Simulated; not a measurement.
# Magnetic orders of Fe₂B

Fe₂B, tetragonal, space group I4/mcm (No. 140); a = 5.099 Å and c = 4.240 Å. Several collinear patterns were run to self-consistency, and a Heisenberg model was made from the exchange couplings of one of them. Level: PBE.

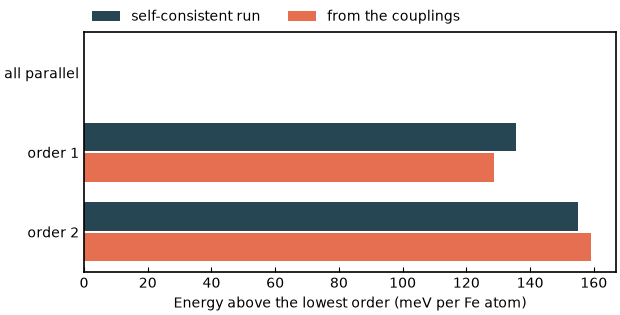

The table tells how many Fe neighbours at a given distance are antiparallel, for the strongest couplings that tell these orders apart (J in meV). Turning one neighbour from parallel to antiparallel adds 2J to the energy per atom. Other couplings, not listed, change the energies by up to 6.24 meV.

| order | of 1 at 2.41 Å (J = 27.5) | of 4 at 2.69 Å (J = 20.0) | self-consistent (meV) | from couplings (meV) |
| --- | --- | --- | --- | --- |
| all parallel | 0 | 0 | 0.00 | 0.00 |
| order 1 | 1 | 2 | 135.7 | 128.7 |
| order 2 | 0 | 4 | 155.1 | 159.0 |

Of the three collinear orders, the one with all moments parallel is lowest. Order 2 costs the most, 155.1 meV. Other patterns weren't tried. The couplings were taken from small rotations of the moments in the lowest state alone, yet they place the other orders to within 6.98 meV. In experiment too, the crystal is a ferromagnet.

Values given without a source come from calculations.

Measured cost of the runs behind these results (PBE, spin-polarised, Fe2B, cutoff 420 eV), all on 4 threads of Arm Neoverse V1, shared host:

| run | atoms | k-mesh | runs | wall time |
| --- | --- | --- | --- | --- |
| SCF | 6 | 10×10×10 | 2 | 12 to 23 s each |
| SCF | 12 | 5×10×10 | 1 | 39 s |
| SCF, exchange couplings and bands, from a saved state | 6 | 10×10×10 | 1 | 32 min |

Each time is that of one step. Some steps read the files of earlier runs, which need not all be listed here.
